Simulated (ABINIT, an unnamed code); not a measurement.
## Quasiparticle gap of RbBr (Fm-3m) in ABINIT

Wanted: ground state, empty states, screening and self-energy for RbBr (Fm-3m).

Method: PBE and many-body steps on it, plane waves, in ABINIT 10.8.3.

The database entry behind the starting cell differs from later determinations by our own check (about 0.5 % short), so it need not match the best structure at ambient conditions.

## 1. Starting point

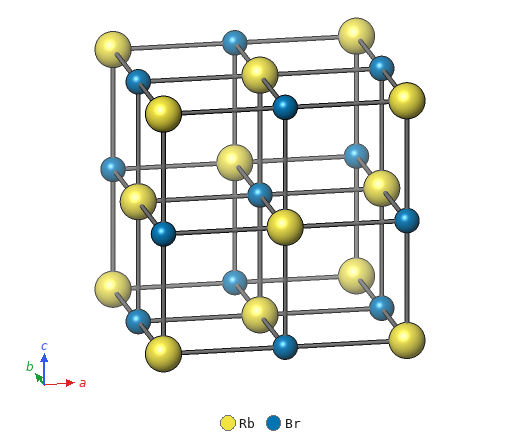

Start, viewed slightly off an axis; rubidium yellow, bromine blue. This picture shows the conventional cell, with its axes. Some periodic images of atoms are drawn too.

The cell and positions come from the Crystallography Open Database and are kept as given unless a step says otherwise.

## 2. Ground state

This step: ABINIT 10.8.3; DFT, PBE, plane waves, norm-conserving pseudopotentials.

The ground-state density comes first.

run.abi

```
acell 3*1.0 Angstrom
rprim 
  0.000000000000 3.427000000000 3.427000000000
  3.427000000000 0.000000000000 3.427000000000
  3.427000000000 3.427000000000 -0.000000000000
ntypat 2
znucl 37 35
natom 2
typat 1 2
xred 
  0.000000000000 0.000000000000 0.000000000000
  0.500000000000 0.500000000000 0.500000000000
pp_dirpath "pseudos"
pseudos "Rb.upf, Br.upf"
ecut 19
ngkpt 6 6 6
nshiftk 1
shiftk 0 0 0
kptopt 1
chksymbreak 0
nband 13
occopt 1
tolvrs 1e-10
nstep 60
prtwf 0
optforces 0
optstress 0
indata_prefix "in"
outdata_prefix "out"
tmpdata_prefix "tmp"
```

Started as:

```bash
$ OMP_NUM_THREADS=1 mpirun -n 4 abinit run.abi > log
```

Numbers of over 12 decimals in the logs are rounded to 6 here.

The log of the run:

```text
.Version 10.8.3 of ABINIT. v10.8.2 released Aug 2026.

 Symmetries : space group Fm -3 m (#225); Bravais cF (face-center cubic)
================================================================================
 Values of the parameters that define the memory need of the present run
     intxc =       0    ionmov =       0      iscf =       7    lmnmax =       6
     lnmax =       6     mgfft =      36  mpssoang =       3    mqgrid =    3001
     natom =       2  nloc_mem =       1    nspden =       1   nspinor =       1
    nsppol =       1      nsym =      48    n1xccc =    2501    ntypat =       2
    occopt =       1   xclevel =       2
-    mband =          13        mffmem =           1         mkmem =           4
       mpw =        2174          nfft =       46656          nkpt =          16
================================================================================
  Rough estimation (10% accuracy) of disk space for files :
================================================================================

--------------------------------------------------------------------------------
------------- Echo of variables that govern the present computation ------------
--------------------------------------------------------------------------------
 -outvars: echo values of preprocessed input variables --------
            acell      1.8897261259E+00  1.8897261259E+00  1.8897261259E+00 Bohr

      chksymbreak           0
             ecut      1.90000000E+01 Hartree
-          fftalg         312

              ixc     -101130
              kpt      0.00000000E+00  0.00000000E+00  0.00000000E+00
                       1.66666667E-01  0.00000000E+00  0.00000000E+00
                       3.33333333E-01  0.00000000E+00  0.00000000E+00
                       5.00000000E-01  0.00000000E+00  0.00000000E+00
                       1.66666667E-01  1.66666667E-01  0.00000000E+00
                       3.33333333E-01  1.66666667E-01  0.00000000E+00
                       5.00000000E-01  1.66666667E-01  0.00000000E+00
                      -3.33333333E-01  1.66666667E-01  0.00000000E+00
                      -1.66666667E-01  1.66666667E-01  0.00000000E+00
   [... 5 further rows ...]
                      -3.33333333E-01  3.33333333E-01  1.66666667E-01
                      -3.33333333E-01  5.00000000E-01  1.66666667E-01
         kptrlatt        6    0    0      0    6    0      0    0    6
          kptrlen      5.49514580E+01
P           mkmem           4
            natom           2
            nband          13
            ngfft          36      36      36
             nkpt          16
            nstep          60
             nsym          48
           ntypat           2
              occ      2.000000  2.000000  2.000000  2.000000  2.000000  2.000000
                       2.000000  2.000000  0.000000  0.000000  0.000000  0.000000
                       0.000000
        optforces           0
        optstress           0
            prtwf           0
            rprim      0.0000000000E+00  3.4270000000E+00  3.4270000000E+00
[...]
spgroup         225

           tolvrs      1.00000000E-10

             xred      0.0000000000E+00  0.0000000000E+00  0.0000000000E+00
[...]
znucl       37.00000   35.00000

================================================================================

 chkinp: Checking input parameters for consistency.

================================================================================
== DATASET  1 ==================================================================
-   mpi_nproc: 4, omp_nthreads: 1 (-1 if OMP is not activated)

--- !DatasetInfo
iteration_state: {dtset: 1, }
dimensions: {natom: 2, nkpt: 16, mband: 13, nsppol: 1, nspinor: 1, nspden: 1, mpw: 2174, }
cutoff_energies: {ecut:  19.0, pawecutdg:  -1.0, }
electrons: {nelect:   1.60000000E+01, charge:   0.00000000E+00, occopt:   1.00000000E+00, tsmear:   1.00000000E-02, }

 Real(R)+Recip(G) space primitive vectors, cartesian coordinates (Bohr,Bohr^-1):
 R(1)=  0.0000000  6.4760914  6.4760914  G(1)= -0.0772071  0.0772071  0.0772071
 R(2)=  6.4760914  0.0000000  6.4760914  G(2)=  0.0772071 -0.0772071  0.0772071
 R(3)=  6.4760914  6.4760914  0.0000000  G(3)=  0.0772071  0.0772071 -0.0772071
 Unit cell volume ucvol=  5.4321144E+02 bohr^3
 Angles (23,13,12)=  6.00000000E+01  6.00000000E+01  6.00000000E+01 degrees

 getcut: wavevector=  0.0000  0.0000  0.0000  ngfft=  36  36  36
         ecut(hartree)=     19.000   => boxcut(ratio)=   2.00324

--- Pseudopotential description ------------------------------------------------
- Rb Generated using ONCVPSP code by D. R. Hamann
- 37.00000   9.00000  171031                  znucl, zion, pspdat
12 -101130 2 -1 2308                          pspcod,pspxc,lmax,lloc,mmax
     nproj     2     2     2
  pspatm : epsatm=   34.45470878
         --- l  ekb(1:nproj) -->
[...]
pspatm: atomic psp has been read  and splines computed

- Br Generated using ONCVPSP code by D. R. Hamann
- 35.00000   7.00000  171031                  znucl, zion, pspdat
12 -101130 2 -1 1098                          pspcod,pspxc,lmax,lloc,mmax
     nproj     2     2     2
  pspatm : epsatm=   11.64859065
         --- l  ekb(1:nproj) -->
[...]
2    2.589748    0.385882
 pspatm: atomic psp has been read  and splines computed

   7.37652791E+02                                ecore*ucvol(ha*bohr**3)
--------------------------------------------------------------------------------

_setup2: Arith. and geom. avg. npw (full set) are    2148.356    2148.321

================================================================================

--- !BeginCycle
iteration_state: {dtset: 1, }
solver: {iscf: 7, nstep: 60, nline: 4, wfoptalg: 0, }
tolerances: {tolvrs: 1.00E-10, }

     iter   Etot(hartree)      deltaE(h)  residm     vres2
 ETOT  1  -42.919326766497    -4.292E+01 2.148E-02 5.695E+01
 ETOT  2  -42.937657193746    -1.833E-02 1.882E-02 2.540E+00
 ETOT  3  -42.938068935354    -4.117E-04 1.819E-03 3.897E-01
 ETOT  4  -42.938088369369    -1.943E-05 6.787E-04 3.269E-02
 ETOT  5  -42.938089964393    -1.595E-06 5.464E-04 3.243E-04
 ETOT  6  -42.938089977893    -1.350E-08 1.993E-04 1.758E-06
 ETOT  7  -42.938089978009    -1.162E-10 1.308E-04 9.622E-08
 ETOT  8  -42.938089978019    -9.742E-12 7.673E-05 2.875E-09
 ETOT  9  -42.938089978018     1.002E-12 2.935E-05 6.802E-11

 At SCF step    9       vres2   =  6.80E-11 < tolvrs=  1.00E-10 =>converged.

--- !ResultsGS
iteration_state: {dtset: 1, }
comment   : Summary of ground state results
lattice_vectors:
- [  0.0000000,   6.4760914,   6.4760914, ]
- [  6.4760914,   0.0000000,   6.4760914, ]
- [  6.4760914,   6.4760914,  -0.0000000, ]
lattice_lengths: [   9.15858,    9.15858,    9.15858, ]
lattice_angles: [ 60.000,  60.000,  60.000, ] # degrees, (23, 13, 12)
lattice_volume:   5.4321144E+02
convergence: {deltae:  1.002E-12, res2:  6.802E-11, residm:  2.935E-05, diffor:  0.000E+00, }
etotal    :  -4.29380900E+01
entropy   :   0.00000000E+00
fermie    :  -3.82805169E-02
cartesian_stress_tensor: null
pressure_GPa: null
xred      :
- [  0.0000E+00,   0.0000E+00,   0.0000E+00, Rb]
- [  5.0000E-01,   5.0000E-01,   5.0000E-01, Br]
cartesian_forces: null
force_length_stats: {min: null, max: null, mean: null, }

 Integrated electronic density in atomic spheres:
 ------------------------------------------------
 Atom  Sphere_radius  Integrated_density
    1        2.00000          6.04011203
    2        2.00000          4.25675229
================================================================================

 ----iterations are completed or convergence reached----

 Mean square residual over all n,k,spin=   28.329E-08; max=  29.351E-06
 reduced coordinates (array xred) for    2 atoms
       0.000000000000      0.000000000000      0.000000000000
       0.500000000000      0.500000000000      0.500000000000
 rms dE/dt=  0.0000E+00; max dE/dt=  0.0000E+00; dE/dt below (all hartree)
    1       0.000000000000      0.000000000000      0.000000000000
    2       0.000000000000      0.000000000000      0.000000000000

 cartesian coordinates (angstrom) at end:
    1      0.000000     0.000000     0.000000
    2      3.427000     3.427000     3.427000
 length scales=  1.889726125908  1.889726125908  1.889726125908 bohr
              =  1.000000000000  1.000000000000  1.000000000000 angstroms
 prteigrs : about to open file out_EIG
 Fermi (or HOMO) energy (hartree) =  -0.03828   Average Vxc (hartree)=  -0.27156
 Eigenvalues (hartree) for nkpt=  16  k points:
 kpt#   1, nband= 13, wtk=  0.00463, kpt=  0.0000  0.0000  0.0000 (reduced coord)
  -0.93590   -0.48605   -0.35047   -0.35047   -0.35047   -0.03828   -0.03828   -0.03828
   0.12208    0.22944    0.22944    0.22944    0.26211
 prteigrs : prtvol=0 or 1, do not print more k-points.

--- !EnergyTerms
iteration_state     : {dtset: 1, }
comment             : Components of total free energy in Hartree
kinetic             :  1.16832611025282E+01
hartree             :  7.38146148238216E+00
xc                  : -1.22925326011354E+01
Ewald energy        : -2.83094525709479E+01
psp_core            :  1.35794780975051E+00
local_psp           : -2.38293239440908E+01
non_local_psp       :  1.07054874349507E+00
total_energy        : -4.29380899780181E+01
total_energy_eV     : -1.16840495105654E+03
band_energy         : -5.27028916339994E+00

== END DATASET(S) ==============================================================
================================================================================

 -outvars: echo values of variables after computation  --------
           etotal     -4.2938089978E+01
            nband          13
             nkpt          16
          spgroup         225
 [... the other variables as echoed above ...]

 Calculation completed.
```

Elapsed: 5.7 s, on 4 MPI ranks of Arm Neoverse V1, shared host; peak memory 0.27 GiB.

This step gave:

- total energy: -1168.4050 eV
- gap: 4.364 eV
- k of the valence top: 0, 0, 0
- k of the conduction bottom: 0, 0, 0
- least direct gap: 4.364 eV

The gap is direct, at Γ.

## 3. Bands along the symmetry lines

The cheap functional maps the bands first; the places of the edges decide which points the dearer methods must see.

run.abi

```
acell 3*1.0 Angstrom
rprim 
  0.000000000000 3.427000000000 3.427000000000
  3.427000000000 0.000000000000 3.427000000000
  3.427000000000 3.427000000000 -0.000000000000
ntypat 2
znucl 37 35
natom 2
typat 1 2
xred 
  0.000000000000 0.000000000000 0.000000000000
  0.500000000000 0.500000000000 0.500000000000
pp_dirpath "pseudos"
pseudos "Rb.upf, Br.upf"
ecut 19
iscf -2
irdden 1
kptopt 0
nkpt 50
kpt 
  0.00000000 0.00000000 0.00000000
  0.06250000 0.00000000 0.06250000
  0.12500000 0.00000000 0.12500000
  0.18750000 0.00000000 0.18750000
  0.25000000 0.00000000 0.25000000
  0.31250000 0.00000000 0.31250000
  0.37500000 0.00000000 0.37500000
  0.43750000 0.00000000 0.43750000
  0.50000000 0.00000000 0.50000000
  0.51562500 0.03125000 0.51562500
  0.53125000 0.06250000 0.53125000
  0.54687500 0.09375000 0.54687500
  0.56250000 0.12500000 0.56250000
  0.57812500 0.15625000 0.57812500
  0.59375000 0.18750000 0.59375000
  0.60937500 0.21875000 0.60937500
  0.62500000 0.25000000 0.62500000
  0.37500000 0.37500000 0.75000000
  0.32812500 0.32812500 0.65625000
  0.28125000 0.28125000 0.56250000
  0.23437500 0.23437500 0.46875000
  0.18750000 0.18750000 0.37500000
  0.14062500 0.14062500 0.28125000
  0.09375000 0.09375000 0.18750000
  0.04687500 0.04687500 0.09375000
  0.00000000 0.00000000 0.00000000
  0.06250000 0.06250000 0.06250000
  0.12500000 0.12500000 0.12500000
  0.18750000 0.18750000 0.18750000
  0.25000000 0.25000000 0.25000000
  0.31250000 0.31250000 0.31250000
  0.37500000 0.37500000 0.37500000
  0.43750000 0.43750000 0.43750000
  0.50000000 0.50000000 0.50000000
  0.50000000 0.46875000 0.53125000
  0.50000000 0.43750000 0.56250000
  0.50000000 0.40625000 0.59375000
  0.50000000 0.37500000 0.62500000
  0.50000000 0.34375000 0.65625000
  0.50000000 0.31250000 0.68750000
  0.50000000 0.28125000 0.71875000
  0.50000000 0.25000000 0.75000000
  0.50000000 0.21875000 0.71875000
  0.50000000 0.18750000 0.68750000
  0.50000000 0.15625000 0.65625000
  0.50000000 0.12500000 0.62500000
  0.50000000 0.09375000 0.59375000
  0.50000000 0.06250000 0.56250000
  0.50000000 0.03125000 0.53125000
  0.50000000 0.00000000 0.50000000
istwfk *1
nband 15
nbdbuf 2
tolwfr 1e-08
nstep 40
prtwf 0
prtvol 0
indata_prefix "in"
outdata_prefix "out"
tmpdata_prefix "tmp"
```

The log of the run:

```text
.Version 10.8.3 of ABINIT. v10.8.2 released Aug 2026.

 Symmetries : space group Fm -3 m (#225); Bravais cF (face-center cubic)
[... echo of the input left out ...]
== DATASET  1 ==================================================================
-   mpi_nproc: 4, omp_nthreads: 1 (-1 if OMP is not activated)

--- !DatasetInfo
iteration_state: {dtset: 1, }
dimensions: {natom: 2, nkpt: 50, mband: 15, nsppol: 1, nspinor: 1, nspden: 1, mpw: 2180, }
cutoff_energies: {ecut:  19.0, pawecutdg:  -1.0, }
electrons: {nelect:   1.60000000E+01, charge:   0.00000000E+00, occopt:   1.00000000E+00, tsmear:   1.00000000E-02, }

 Real(R)+Recip(G) space primitive vectors, cartesian coordinates (Bohr,Bohr^-1):
 R(1)=  0.0000000  6.4760914  6.4760914  G(1)= -0.0772071  0.0772071  0.0772071
 R(2)=  6.4760914  0.0000000  6.4760914  G(2)=  0.0772071 -0.0772071  0.0772071
 R(3)=  6.4760914  6.4760914  0.0000000  G(3)=  0.0772071  0.0772071 -0.0772071
 Unit cell volume ucvol=  5.4321144E+02 bohr^3
 Angles (23,13,12)=  6.00000000E+01  6.00000000E+01  6.00000000E+01 degrees

 getcut: wavevector=  0.0000  0.0000  0.0000  ngfft=  36  36  36
         ecut(hartree)=     19.000   => boxcut(ratio)=   2.00324

--- Pseudopotential description ------------------------------------------------
- Rb Generated using ONCVPSP code by D. R. Hamann
- 37.00000   9.00000  171031                  znucl, zion, pspdat
12 -101130 2 -1 2308                          pspcod,pspxc,lmax,lloc,mmax
     nproj     2     2     2
  pspatm : epsatm=   34.45470878
         --- l  ekb(1:nproj) -->
             0    8.246201   -0.469081
             1    3.243116   -0.369397
             2   -1.026759    0.985281
 pspatm: atomic psp has been read  and splines computed

- Br Generated using ONCVPSP code by D. R. Hamann
- 35.00000   7.00000  171031                  znucl, zion, pspdat
12 -101130 2 -1 1098                          pspcod,pspxc,lmax,lloc,mmax
     nproj     2     2     2
  pspatm : epsatm=   11.64859065
         --- l  ekb(1:nproj) -->
[...]
pspatm: atomic psp has been read  and splines computed

--------------------------------------------------------------------------------

================================================================================
 prteigrs : about to open file out_EIG
 Non-SCF case, kpt    1 (  0.00000  0.00000  0.00000), residuals and eigenvalues=
  1.84E-09  3.21E-09  1.82E-09  5.89E-09  4.90E-09  1.92E-09  1.94E-09  3.79E-09
  8.28E-09  7.50E-09  9.35E-10  2.63E-09  1.12E-09  5.88E-09  1.02E-08
 -9.3590E-01 -4.8605E-01 -3.5047E-01 -3.5047E-01 -3.5047E-01 -3.8280E-02
 -3.8280E-02 -3.8280E-02  1.2208E-01  2.2944E-01  2.2944E-01  2.2944E-01
[...]
Non-SCF case, kpt    2 (  0.06250  0.00000  0.06250), residuals and eigenvalues=
  1.74E-09  1.78E-09  1.71E-09  5.78E-09  1.33E-09  5.87E-09  1.38E-09  5.68E-09
[...]
4.97E-09  6.57E-09  3.75E-09  3.05E-09  5.90E-09  9.64E-09  1.44E-09  6.43E-09
  4.56E-09  1.43E-09  1.55E-09  6.12E-09  9.22E-09  9.10E-09  9.82E-06
[...]
Non-SCF case, kpt   49 (  0.50000  0.03125  0.53125), residuals and eigenvalues=
[...]
Non-SCF case, kpt   50 (  0.50000  0.00000  0.50000), residuals and eigenvalues=
[...]
-9.3547E-01 -4.8409E-01 -3.5718E-01 -3.5312E-01 -3.5312E-01 -5.5652E-02
 -4.4118E-02 -4.4118E-02  1.6807E-01  2.2384E-01  2.9994E-01  3.0018E-01
[...]
--- !ResultsGS
iteration_state: {dtset: 1, }
comment   : Summary of ground state results
lattice_vectors:
- [  0.0000000,   6.4760914,   6.4760914, ]
- [  6.4760914,   0.0000000,   6.4760914, ]
- [  6.4760914,   6.4760914,  -0.0000000, ]
lattice_lengths: [   9.15858,    9.15858,    9.15858, ]
lattice_angles: [ 60.000,  60.000,  60.000, ] # degrees, (23, 13, 12)
lattice_volume:   5.4321144E+02
convergence: {deltae:  0.000E+00, res2:  0.000E+00, residm:  9.895E-09, diffor:  0.000E+00, }
etotal    :  -4.29380900E+01
entropy   :   0.00000000E+00
fermie    :  -3.82805169E-02
cartesian_stress_tensor: null
pressure_GPa: null
xred      :
- [  0.0000E+00,   0.0000E+00,   0.0000E+00, Rb]
- [  5.0000E-01,   5.0000E-01,   5.0000E-01, Br]
cartesian_forces: null
force_length_stats: {min: null, max: null, mean: null, }

 Integrated electronic density in atomic spheres:
 ------------------------------------------------
 Atom  Sphere_radius  Integrated_density
[...]
================================================================================

 ----iterations are completed or convergence reached----

 Mean square residual over all n,k,spin=   46.489E-10; max=  98.950E-10
 reduced coordinates (array xred) for    2 atoms
       0.000000000000      0.000000000000      0.000000000000
       0.500000000000      0.500000000000      0.500000000000

 cartesian coordinates (angstrom) at end:
    1      0.000000     0.000000     0.000000
    2      3.427000     3.427000     3.427000
 length scales=  1.889726125908  1.889726125908  1.889726125908 bohr
              =  1.000000000000  1.000000000000  1.000000000000 angstroms
 prteigrs : about to open file out_EIG
 Eigenvalues (hartree) for nkpt=  50  k points:
 kpt#   1, nband= 15, wtk=  1.00000, kpt=  0.0000  0.0000  0.0000 (reduced coord)
[...]
kpt#   2, nband= 15, wtk=  1.00000, kpt=  0.0625  0.0000  0.0625 (reduced coord)
[...]
kpt#   3, nband= 15, wtk=  1.00000, kpt=  0.1250  0.0000  0.1250 (reduced coord)
[...]
kpt#  49, nband= 15, wtk=  1.00000, kpt=  0.5000  0.0313  0.5313 (reduced coord)
  -0.93547   -0.48413   -0.35714   -0.35316   -0.35299   -0.05558   -0.04460   -0.04428
   0.16902    0.22510    0.29774    0.30111    0.30793    0.35988    0.36087
 kpt#  50, nband= 15, wtk=  1.00000, kpt=  0.5000  0.0000  0.5000 (reduced coord)
  -0.93547   -0.48409   -0.35718   -0.35312   -0.35312   -0.05565   -0.04412   -0.04412
   0.16807    0.22384    0.29994    0.30018    0.30871    0.35982    0.35982

== END DATASET(S) ==============================================================
================================================================================

 -outvars: echo values of variables after computation  --------
            nband          15
             nkpt          50
          spgroup         225
 [... the other variables as echoed above ...]

 Calculation completed.
```

Run time: 8.7 s. Hardware: 4 MPI ranks; peak memory 0.26 GiB.

This step gave:

```yaml
gap: 4.364 eV
k_of_the_valence_top: 0, 0, 0
k_of_the_conduction_bottom: 0, 0, 0
least_direct_gap: 4.364 eV
```

The gap is 4.364 eV, as in the run before at this level.

Electronic bands along the path, in eV, zero at the top of the highest filled band; v1 is the highest filled band, c1 the lowest empty one:

| point | v4 | v3 | v2 | v1 | c1 | c2 | c3 | c4 |
| --- | --- | --- | --- | --- | --- | --- | --- | --- |
| Γ | -8.50 | 0.00 | 0.00 | 0.00 | 4.36 | 7.29 | 7.29 | 7.29 |
| X | -8.57 | -0.47 | -0.16 | -0.16 | 5.62 | 7.13 | 9.20 | 9.21 |
| U | -8.53 | -0.49 | -0.41 | -0.26 | 6.35 | 8.13 | 8.16 | 8.86 |
| jump to K | -8.53 | -0.49 | -0.41 | -0.26 | 6.35 | 8.13 | 8.16 | 8.86 |
| Γ | -8.50 | 0.00 | 0.00 | 0.00 | 4.36 | 7.29 | 7.29 | 7.29 |
| L | -8.45 | -0.99 | -0.35 | -0.35 | 6.82 | 7.72 | 9.49 | 9.49 |
| W | -8.48 | -0.49 | -0.35 | -0.35 | 7.09 | 7.09 | 8.27 | 8.62 |
| X | -8.57 | -0.47 | -0.16 | -0.16 | 5.62 | 7.13 | 9.20 | 9.21 |

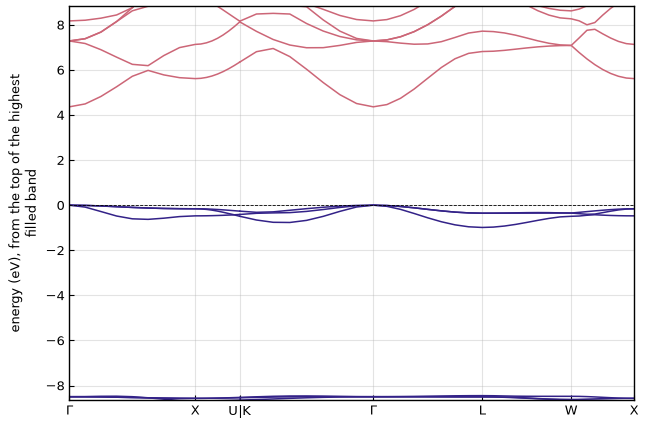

Electronic bands along the path; lines of filled and empty bands in two colours.

[end of part 1 of 2]

[Paths, hosts, dates, memory and timing lines, banners, echoed tables and standing remarks are left out of the program output.]

[Logs are printed without paths, hosts, clocks, repeated set-up lines and the standing remarks that a program may print on its own settings, such as how far it seeks lower states.]

[Runs of the session that timed out or met a known fault of the program may be left out.]

[Hosts, paths, dates, database ids (printed as entryN), source tags and the programs' standing remarks are cut or masked in the printed files.]

[G0W0 gaps are taken among the corrected bands and points alone; a level outside them can change the order at an edge.]

[Where the unnamed code stands beside ABINIT at settings called matched, ABINIT's density can come from a denser mesh and the files from another edition; pairs whose starting gaps differed by over 0.03 eV were left out, so agreement reads better than it is.]
